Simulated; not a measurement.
**WNH (singlet): inputs that go wrong at a displaced geometry (v1)**

3 inputs are run for WNH (singlet) as typed; the log has to tell whether the result can be used and what must change.

Computed with an electronic-structure code, Gaussian basis. Level: the settings change from run to run.

12 further runs of the same task are left out: 3 that didn't finish, 9 set aside as unsound or not needed.

### Step 1. What is computed

The geometry is a PBE0/def2-TZVP stationary point (not a proven minimum) with its atoms shifted at random (size 0.040 Å). No spin-orbit coupling is included. Elements past krypton take def2 core potentials.

3 atoms, charge 0, spin multiplicity 1.

Atoms are counted from 1 here; the program's logs count them from 0.

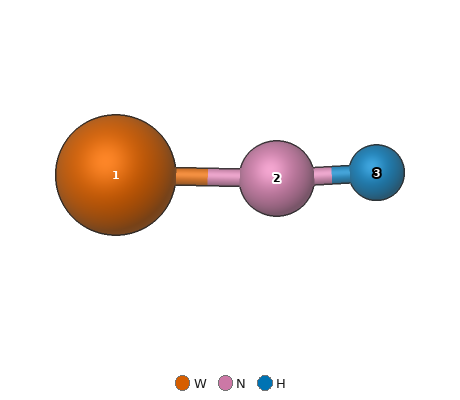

The structure; tungsten orange, nitrogen pink, hydrogen blue; atoms are numbered from 1 in the order of the file.

Coordinates:

```xyz
3

W    -0.0154   -0.0090    1.4801
N    -0.0163   -0.0252   -0.2148
H     0.0317    0.0342   -1.2653
```

### Step 2. Attempt 1

Input file in.yaml:

```yaml
crystal:
  periodic: [false, false, false]
  atoms:
    - {symbol: W, position_ang: [0.283734, 0.024849, 0.085153]}
    - {symbol: N, position_ang: [-0.016266, -0.025151, -0.214847]}
    - {symbol: H, position_ang: [0.031698, 0.034159, -1.265260]}
basis:
  gaussian: {orbitals: def2-SVP}
magnetization: {spin_polarized: false}
correlation: {method: mp2, electrons: outside_noble_gas}
accuracy: high
```

The run is started by

```sh
$ dft run in.yaml --threads 1 --pin off --events-out ev --progress --plain --max-ram 2393MiB
```

Output:

```text
Functional definition: HF
  name "HF"
  cite "Fock, Z. Phys. 61, 126 (1930) doi:10.1007/BF01340294"
  parent pbe
  exchange = exact_x
  correlation = 0
992 factors; integrals over basis functions are off by at most 2.8e-9 eV
mean field evaluation 1: about -2070.8467 eV, gradient 4.9e1 eV
mean field evaluation 2: about -2070.9004 eV, gradient 4.9e1 eV
mean field evaluation 4: about -2075.0209 eV, gradient 6.3e0 eV
mean field evaluation 8: about -2075.2029 eV, gradient 1.1e-1 eV
mean field evaluation 16: about -2075.2032 eV, gradient 2.3e-8 eV
mean field -2075.20321191 eV, -76.2623114143 hartree, gradient 2.3e-8 eV, S^2 0.000000; 0 other end points of the search recorded, 0 dependent functions left out
5 core orbitals not correlated: weight in the atoms' cores, before any rotation towards them, 0.817 or more for the frozen orbitals, at most 0.153 for the correlated occupied ones
reference -2075.20321191 eV, -76.2623114143 hartree; 6, 6 occupied and 40, 40 virtual orbitals, 992 factors
second order -6.57433428 eV of doubles, -0.00000000 eV of singles
Total energy: -2081.77754619 eV, -76.5039137429 hartree
```

It took 0.69 s on 1 thread of Arm Neoverse V2, shared host.

Diagnosis: The run converged, which proves nothing about the input. One atom lies on top of another. The shortest distance is 0.43 Å, against 1.05 Å in the geometry of step 1. Its energy belongs to another geometry. Fix: restore its position.

### Step 3. Attempt 2

Input file in.yaml:

```yaml
crystal:
  periodic: [false, false, false]
  atoms:
    - {symbol: W, position_ang: [-0.015433, -0.009008, 1.480106]}
    - {symbol: N, position_ang: [-0.016266, -0.025151, -0.214847]}
    - {symbol: H, position_ang: [0.031698, 0.034159, -1.265260]}
basis:
  gaussian: {orbitals: def2-SVP}
magnetization: {spin_polarized: false}
correlation: {method: caspt2, electrons: outside_noble_gas, diis_vectors: 4}
output: {forces: true}
```

Same command.

Output:

```text
Error: YAML parse error: error: line 10 column 23: unknown variant `caspt2`, expected one of mp2, rpa, ccsd, ccsd_t, bccd, bccd_t, ccsdt, ccsdt_q, ccsdt_q_b, ccsdtq, fci, sc_nevpt2, fic_nevpt4_sd, fic_mrcisd_q, fic_mrcisd_q_relaxed
  --> <input>:10:23
   |
 8 |   gaussian: {orbitals: def2-SVP}
 9 | magnetization: {spin_polarized: false}
10 | correlation: {method: caspt2, electrons: outside_noble_gas, diis_vectors: 4}
   |                       ^ unknown variant `caspt2`, expected one of mp2, rpa, ccsd, ccsd_t, bccd, bccd_t, ccsdt, ccsdt_q, ccsdt_q_b, ccsdtq, fci, sc_nevpt2, fic_nevpt4_sd, fic_mrcisd_q, fic_mrcisd_q_relaxed
11 | output: {forces: true}
   |
```

Wall time 0.03 s (1 thread of Arm Neoverse V2, shared host).

Diagnosis: The run was refused. The method's name isn't one that the program knows. Fix: name one from the list in the message.

### Step 4. Attempt 3

Input file in.yaml:

```yaml
crystal:
  periodic: [false, false, false]
  atoms:
    - {symbol: W, position_ang: [-0.015433, -0.009008, 1.480106]}
    - {symbol: N, position_ang: [-0.016266, -0.025151, -0.214847]}
    - {symbol: H, position_ang: [0.031698, 0.034159, -1.265260]}
basis:
  gaussian: {orbitals: def2-SVP}
magnetization: {spin_polarized: false, initial_magnetization: 4}
correlation: {method: ccsd_t, electrons: all}
accuracy: high
scf: {omitted_lower_state_checks: [cluster_reference]}
```

Same command.

Output (excerpt; [...] marks lines left out):

```text
Functional definition: HF
  name "HF"
  cite "Fock, Z. Phys. 61, 126 (1930) doi:10.1007/BF01340294"
  parent pbe
[...]
1031 factors; integrals over basis functions are off by at most 3.5e-9 eV
[...]
mean field -3299.92861065 eV, -121.2701396693 hartree, gradient 8.1e-8 eV, S^2 6.000000; 15 other end points of the search recorded, 0 dependent functions left out
reference -3299.92861065 eV, -121.2701396693 hartree; 13, 9 occupied and 38, 42 virtual orbitals, 1031 factors
second order -11.53194643 eV of doubles, -0.12133414 eV of singles
cycle   1  -10.73736267 eV  change    9.2e-1 eV  update   1.6e-1
[...]
cycle  32  -11.39327500 eV  change  -2.5e-11 eV  update   2.4e-9
perturbative correction -0.50466396 eV, -0.0185460584 hartree
Total energy: -3311.82654960 eV, -121.7073808613 hartree
Checks for a lower state left out: cluster_reference
```

Run time: 12 s. Hardware: 1 thread of Arm Neoverse V2, shared host; peak memory 0.27 GiB.

What is wrong: The run converged, which proves nothing about the input. Far too many unpaired electrons are asked for. Its energy belongs to the state of multiplicity 5, not to the singlet that was meant. To mend it, set initial_magnetization to that of the wanted state.

### Step 5. Summary

```tsv
attempt	level	ended	cause	time
1	MP2 on RHF/def2-SVP	converged	one atom lies on top of another	0.69 s
2	'caspt2'/def2-SVP	refused	the method's name isn't one that the program knows	0.03 s
3	CCSD(T) on ROHF/def2-SVP	converged	far too many unpaired electrons are asked for	12 s
```

2 converged, 1 refused. The input that converges on a wrong geometry or spin is the dangerous one: no error points at it, so geometry and ⟨S²⟩ have to be checked.
